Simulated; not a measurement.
**Run report: Al2Ru, single-point calculation**

The run: single-point calculation of Al2Ru (I4/mmm, 12 atoms in the cell). Method and program: DFT r2SCAN, scalar-relativistic, plane waves, PAW, no spin polarisation.

The structure derives from a Materials Project entry. It belongs to a series of runs on one base structure; here: the relaxed cell repeated 4 times. Figures and captions count atoms from 1; the log counts them from 0 in places.

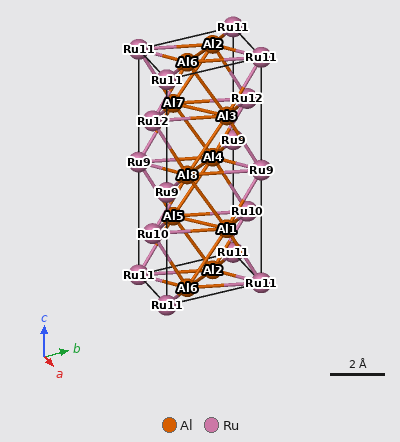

The structure as given in the input (ball-and-stick view of the reduced cell, seen slightly off an axis; atoms are numbered from 1 in the order of the input). An atom can appear more than once, as a periodic image.

## Summary

```json
{"quantity": "outcome", "value": "converged"}
{"quantity": "space group (tolerance 0.01 Å)", "value": "I4/mmm (139)"}
{"quantity": "electrons treated", "value": "88"}
{"quantity": "free energy", "value": "−27895.0974 eV"}
{"quantity": "Fermi energy", "value": "14.082 eV"}
{"quantity": "gap on the k-point mesh", "value": "none (metallic)"}
{"quantity": "pressure", "value": "0.00 GPa"}
{"quantity": "largest force (length of the vector)", "value": "0.004 eV/Å"}
{"quantity": "hardware", "value": "2 threads of Oxide Virtual Turin-like (Zen 5), 32 GiB of memory available, shared host"}
{"quantity": "wall time", "value": "2.1 min (CPU time 4.2 min)"}
{"quantity": "peak memory", "value": "2.3 GiB"}
```

## Remarks

The program warns: the k-point mesh lowers the symmetry that the run can use.

## The input
```yaml
crystal:
  lattice:
    - [-1.5609102541, -1.5609102541, -4.2224917083]
    - [-3.1218205081, -3.1218205081, 0.0]
    - [-6.2436410162, 6.2436410162, 0.0]
  atoms:
    - { symbol: Al, position: [0.6818119291, 0.1590940354, 0.25] }
    - { symbol: Al, position: [0.6818119291, 0.6590940354, 0.0] }
    - { symbol: Al, position: [0.6818119291, 0.1590940354, 0.75] }
    - { symbol: Al, position: [0.6818119291, 0.6590940354, 0.5] }
    - { symbol: Al, position: [0.3181880709, 0.8409059646, 0.25] }
    - { symbol: Al, position: [0.3181880709, 0.3409059646, 0.0] }
    - { symbol: Al, position: [0.3181880709, 0.8409059646, 0.75] }
    - { symbol: Al, position: [0.3181880709, 0.3409059646, 0.5] }
    - { symbol: Ru, position: [0.0, 0.0, 0.5] }
    - { symbol: Ru, position: [0.0, 0.5, 0.25] }
    - { symbol: Ru, position: [0.0, 0.0, 0.0] }
    - { symbol: Ru, position: [0.0, 0.5, 0.75] }
basis:
  ecutwfc: 500
kpoints:
  mp_grid: { grid: [11, 12, 6] }
hamiltonian:
  xc: r2scan
scf:
  occupations: { method: gaussian, width: 0.15 }
output:
  forces: true
  stress: true
  eigenvalues: true
  write_density: true
  write_potential: true
  elf: true
  volumetric_format: npy
```

Launch command:
```bash
dft run input.yaml --threads 2 --pin off --max-ram 5120MiB --backend cpu --events-out ev --progress --plain --runs-dir out
```

## Output
```
Warning: crystal.symmetry: narrowed to the stabiliser of the k-point mesh — unitary ops 32 → 16; excluded 16 operations that carry a point of the 11×12×6 mesh (shift [0, 0, 0]) off the mesh (the run samples exactly the mesh kpoints.mp_grid names, as under crystal.symmetry.detect: false, and its converged state has the mesh's symmetry, not the crystal's; ε∞, the Born charges and the force constants of a linear response (`dielectric:` by the response, `phonons.method: dfpt`) are averaged over those of the crystal's operations that the state keeps within a tolerance, where `mesh_tensors`, `unaveraged_element` or `gamma_mean_max_change_ev_ang2` stands beside them; a row that `dielectric.field_direction` solves alone is averaged likewise, with nothing beside; a Γ-centred mesh of equal divisions is mapped onto itself by every operation and keeps the whole group, as does a half-shifted one under kpoints.further_shifts: images)
Engine: dft, x86_64-unknown-linux-gnu
Pseudopotentials: kind: paw
Pseudopotential: Al, paw, valence charge 3, recommended cutoff 500 eV (meta_gga), Al.paw
Pseudopotential: Ru, paw, valence charge 16, recommended cutoff 500 eV (meta_gga), Ru.paw
Functional definition: r2SCAN
  parameter k0 = 0.174
  parameter k1 = 0.065
  parameter a1 = 4.9479
  exchange = r2scan_x(k0 = k0, k1 = k1, a1 = a1)
  correlation = r2scan_c
Crystal: 12 atoms, lattice volume = 164.606 Å³
Basis set: ecut = 500 eV, 4195 PW (Γ), exchange–correlation on 144×144×288 points (64 copies of the dense FFT grid, shifted against one another)
Bands: 56, of which v1, the nominal top of the filled ones, is band 44 counted from 1 (43 counted from 0)
Symmetry: 16 space group operations
k-points: 268 of 792
Non-local potential: Al, projectors of the file, l = 0: 2, l = 1: 2, l = 2: 1
Non-local potential: Ru, projectors of the file, l = 0: 3, l = 1: 2, l = 2: 2, l = 3: 1
PAW form: soft (Blöchl's): semilocal exchange-correlation on the pseudo side does not see the compensation charge
PAW frozen core: Al, regenerated for the run's functional (the file was generated under x = pbe(κ = 0.804, μ = 0.2195149727645171), c = pbe(β = 0.06672455060314922))
PAW frozen core: Ru, regenerated for the run's functional (the file was generated under x = pbe(κ = 0.804, μ = 0.2195149727645171), c = pbe(β = 0.06672455060314922))
PAW one-centre angular grid: Al, 302 points (default); XC on 160 Gauss nodes
PAW one-centre angular grid: Ru, 590 points (default); XC on 160 Gauss nodes
Initial density: superposition of atomic densities (neutral atoms: chi_scale 0, normalization atom), corrected by the library's trained network
Initial wavefunctions: pseudopotential atomic-orbital guess
Functional: x = r2scan, c = r2scan; τ floored in thin density (d = 2e-4 eV/Å³)
SCF iter   1: F=—  HF=-27895.008403 eV  |F-HF|=—  |Δ(HF+E_count)|=         —  Δρ=8.54e-3  dr2=6.59e-2  dr2_τ=1.45e-1  ethr=1.77e-3  ⟨swp⟩=6.8  Hψ=60206  notcnv=0
preconditioner: auto → Kerker (q_TF=auto, 2.458 Å⁻¹)  [metal: Δε(μ)=0.040 eV  Ē_g=6.985 eV  σ=0.150 eV  W_gap=0.15  n_scr=36 (ndim 8)  ℏωp=21.7 eV  f_vac=0.000  D(μ)=0.45/eV (n_scr^D=0)]
SCF iter   2: F=—  HF=-27895.103767 eV  |F-HF|=—  |Δ(HF+E_count)|=   9.54e-2  Δρ=4.89e-3  dr2=2.65e-2  dr2_τ=5.78e-4  ethr=7.49e-5  ⟨swp⟩=2.0  Hψ=25131  notcnv=0  defer=71
SCF iter   3: F=—  HF=-27895.098264 eV  |F-HF|=—  |Δ(HF+E_count)|=   5.50e-3  Δρ=1.61e-3  dr2=4.79e-3  dr2_τ=8.32e-4  ethr=3.01e-5  ⟨swp⟩=2.5  Hψ=22993  notcnv=0  defer=71
SCF iter   4: F=—  HF=-27895.097350 eV  |F-HF|=—  |Δ(HF+E_count)|=   9.13e-4  Δρ=4.69e-4  dr2=2.49e-4  dr2_τ=2.96e-5  ethr=5.45e-6  ⟨swp⟩=2.4  Hψ=23750  notcnv=0  defer=71
SCF iter   5: F=—  HF=-27895.097289 eV  |F-HF|=—  |Δ(HF+E_count)|=   6.15e-5  Δρ=1.17e-4  dr2=2.72e-5  dr2_τ=1.58e-6  ethr=2.83e-7  ⟨swp⟩=2.2  Hψ=23130  notcnv=0  defer=71
SCF iter   6: F=—  HF=-27895.097392 eV  |F-HF|=—  |Δ(HF+E_count)|=   1.04e-4  Δρ=2.53e-5  dr2=1.26e-6  dr2_τ=3.75e-8  ethr=3.09e-8  ⟨swp⟩=2.3  Hψ=22242  notcnv=0  defer=71
SCF iter   7: F=-27895.097392 eV  HF=-27895.097392 eV  |F-HF|=5.57e-9  |Δ(HF+E_count)|=   1.86e-7  Δρ=3.78e-6  dr2=2.60e-8  dr2_τ=1.13e-9  ethr=1.14e-10  ⟨swp⟩=11.9  Hψ=106491  notcnv=0
SCF 1 converged in 7 iterations: F = -27895.097392 eV  dr2 = 2.60e-8
  greatest PAW one-centre occupation: 0.997 electrons in one spin orbital (limit 2), on the Ru atom at site 11 (counted from 0), in its partial waves of l = 1
```

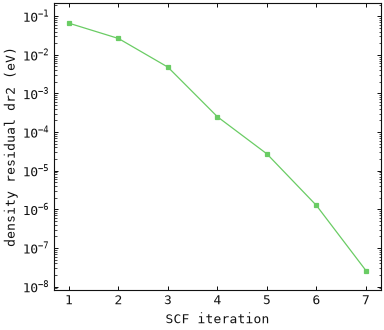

Convergence of the self-consistent field: density residual dr2 against the SCF iteration. The residual falls at every step.

```
SCF converged after 7 iterations
Free energy (F): -27895.097392 eV
Harris-Foulkes:  -27895.097392 eV  (|F-HF|=5.57e-9)
Internal energy: -27895.091648 eV  (E = F + TS)
E sigma→0 (E₀):  -27895.094520 eV
Entropy (-TS):   -0.005744 eV (-0.479 meV/atom)
Fermi energy:    14.081791 eV
--- Per-component energies (eV) ---
  E_band       = -646.257490
  E_kinetic    = 2266.825795
  E_local      = -8574.292837  (includes V_loc(G=0)·N_el)
  E_nonlocal   = 1449.511866
  E_hartree    = 3202.317369
  E_xc         = -1042.570423
  E_vxc        = -1335.271960  (∫ρ·V_xc dr)
  E_paw        = -17703.918958  (= ΣΔE_a)
  E_vpaw       = -944.799590  (= ΣTr[D̂ρ^β])
  E_aug_tail   = 0.000340  (compensation charges beyond the density's cutoff)
  E_vtau       = 87.127491  (kinetic-family band-sum trace: ∫τ·v_τ [+ j·A + Jᵃ·Aᵃ] dr)
  E_ewald      = -7491.240113
  E_core_change = -1.724687  (= ΣΔE_core)
  E_smearing   = -0.005744  (= −TS)
  E_closure    = 0.000000  (closes the sum)
  Σ components = -27895.097392   (vs F -27895.097392, Δ=0.00e0)
--- Forces (eV/Å), atoms counted from 1 ---
  atom   1  Al     0.00004125     0.00004125    -0.00444842
  atom   2  Al     0.00004125     0.00004125    -0.00444842
  atom   3  Al     0.00004125     0.00004125    -0.00444842
  atom   4  Al     0.00004125     0.00004125    -0.00444842
  atom   5  Al    -0.00004125    -0.00004125     0.00444842
  atom   6  Al    -0.00004125    -0.00004125     0.00444842
  atom   7  Al    -0.00004125    -0.00004125     0.00444842
  atom   8  Al    -0.00004125    -0.00004125     0.00444842
  atom   9  Ru     0.00000000     0.00000000     0.00000000
  atom  10  Ru     0.00000000     0.00000000    -0.00000000
  atom  11  Ru     0.00000000     0.00000000     0.00000000
  atom  12  Ru     0.00000000    -0.00000000    -0.00000000
  max |Σ_I F_I| component: 8.67e-19 eV/Å
--- Stress (GPa, compression-positive) ---
        0.012863      -0.001080      -0.000673
       -0.001080       0.012863      -0.000673
       -0.000673      -0.000673      -0.029767
  P = ⅓ Tr σ = -0.0013 GPa (-0.013 kbar)
--- Band table (eV; the first three rows and the last of 268) ---
  k-point 0: bands = ["-60.7437", "-60.7339", "-60.7339", "-60.7242", "-30.1085", "-30.1082", "-30.0477", "-30.0477", "-30.0448", "-30.0448", "-29.9810", "-29.9809", "-29.9069", "-29.8923", "-29.8923", "-29.8784", "2.5187", "4.5689", "4.5689", "7.1819", "8.3242", "8.6200", "9.4737", "9.4737", "9.9632", "9.9632", "10.1463", "10.2399", "10.2399", "10.2764", "10.3790", "10.8175", "11.0898", "11.0898", "11.3362", "11.3362", "11.8960", "11.8960", "12.0013", "12.8473", "12.9297", "13.6215", "14.1760", "14.1760", "14.4840", "16.0787", "16.0958", "16.5856", "16.5856", "16.6115", "16.8113", "16.8113", "18.0528", "18.0528", "18.1671", "18.1671"]
  k-point 1: bands = ["-60.7433", "-60.7364", "-60.7314", "-60.7245", "-30.1065", "-30.1060", "-30.0639", "-30.0612", "-30.0310", "-30.0283", "-29.9833", "-29.9831", "-29.9064", "-29.8960", "-29.8886", "-29.8788", "2.5792", "3.9719", "5.2329", "7.1492", "8.3773", "8.6601", "9.3281", "9.3634", "9.5767", "9.7479", "10.1716", "10.1860", "10.3551", "10.3576", "10.3861", "10.7960", "11.3127", "11.4401", "11.4863", "11.4984", "11.5041", "11.8132", "12.4369", "12.8529", "12.9159", "13.3075", "13.9946", "14.1434", "14.8338", "16.1001", "16.2173", "16.5227", "16.5935", "16.5978", "16.7166", "17.0676", "17.4959", "18.0054", "18.3875", "18.5802"]
  k-point 2: bands = ["-60.7423", "-60.7388", "-60.7290", "-60.7255", "-30.1007", "-30.0997", "-30.0788", "-30.0765", "-30.0151", "-30.0129", "-29.9902", "-29.9895", "-29.9049", "-29.8995", "-29.8852", "-29.8802", "2.7595", "3.4632", "5.9239", "6.9818", "8.5330", "8.7794", "9.0802", "9.0950", "9.1947", "9.2437", "10.1875", "10.2479", "10.2963", "10.5433", "10.5586", "10.8209", "11.1199", "11.5796", "11.7798", "11.7882", "11.8454", "11.8607", "12.6279", "12.7997", "12.9446", "13.1068", "13.7004", "13.8734", "15.4475", "16.1639", "16.4124", "16.5081", "16.5639", "16.6056", "16.8070", "16.9380", "17.3684", "18.0605", "18.1390", "18.2844"]
  k-point 267: bands = ["-60.7405", "-60.7405", "-60.7272", "-60.7272", "-30.1034", "-30.1034", "-30.0746", "-30.0746", "-30.0167", "-30.0167", "-29.9875", "-29.9875", "-29.9045", "-29.9045", "-29.8830", "-29.8830", "4.8776", "4.8776", "5.8124", "5.8124", "7.4947", "7.4947", "7.6104", "7.6104", "9.7707", "9.7707", "10.0381", "10.0381", "10.6330", "10.6330", "11.2506", "11.2506", "11.2676", "11.2676", "11.9456", "11.9456", "11.9623", "11.9623", "12.2523", "12.2523", "12.3602", "12.3602", "12.7362", "12.7362", "14.2885", "14.2885", "15.4653", "15.4653", "16.4096", "16.4096", "17.3884", "17.3884", "17.8466", "17.8466", "19.5710", "19.5710"]
```

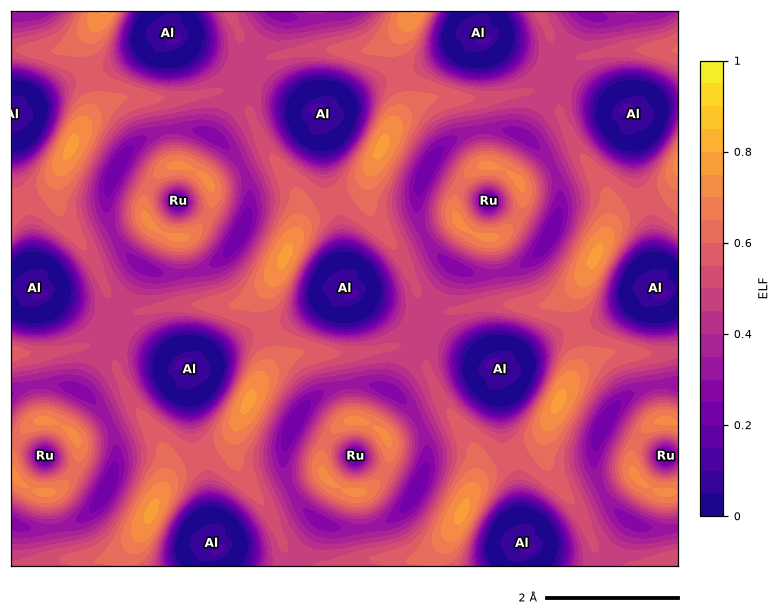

ELF on the (001) plane of the calculation cell. Al–Ru (2.58 Å): the ELF is about 0.40 at the midpoint (no localised pair between them). Al–Al (2.69 Å): the ELF is about 0.55 at the midpoint; no shared electron pair. Al–Ru (2.88 Å): the ELF is about 0.50 at the midpoint (no localised pair between them). The strong features right at Ru lie inside the PAW spheres (semicore, d or f shells) and say nothing about bonding. The fields are those of the smooth PAW valence density.

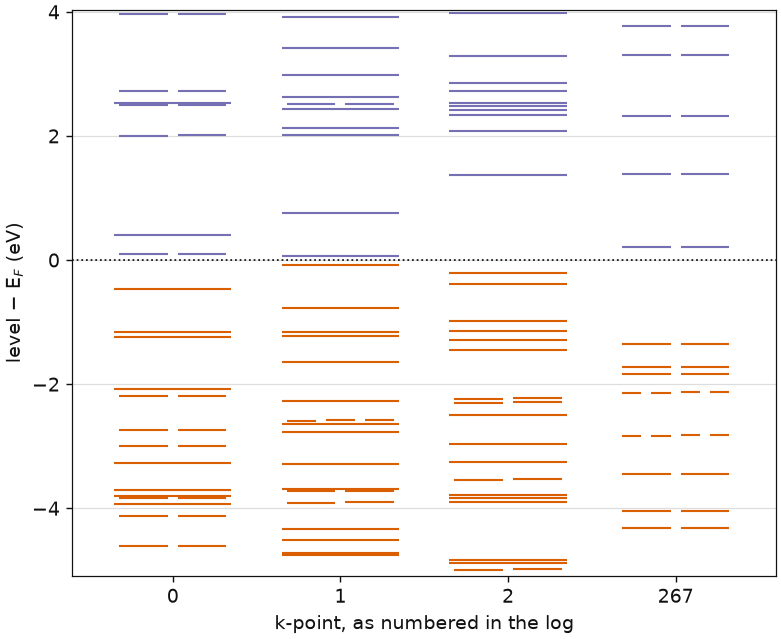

Kohn–Sham levels near the Fermi level (dotted) at the few k-points that the log prints; levels within 0.02 eV of each other stand side by side. The system is metallic on the full mesh.
